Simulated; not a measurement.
# Lattice vibrations of Pb along high-symmetry lines

Lead (Pb) in the cubic space group Fm3̄m, with a = 4.934 Å. The phonons were computed with PBEsol by density-functional perturbation theory on 4 × 4 × 4 wavevectors (a plane-wave cutoff of 420 eV and 20 × 20 × 20 k-points), at the computed lattice constants.

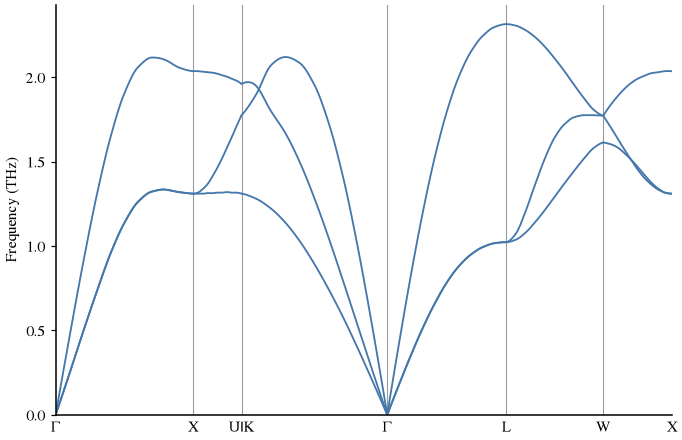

One atom in the primitive cell leaves just the three acoustic branches. On the lines shown the spectrum ends at 2.31 THz, at L. Along Γ–X, for example, the two lowest branches coincide: they are the transverse acoustic pair, which reaches 1.31 THz at X. The zero-point energy comes to 9.5 meV per atom.

Measured cost: 4 min on 4 threads of Arm Neoverse V2, shared host (DFPT phonons, PBEsol, Pb, 1 atom, k-mesh 20×20×20, cutoff 420 eV, q-mesh 4×4×4).
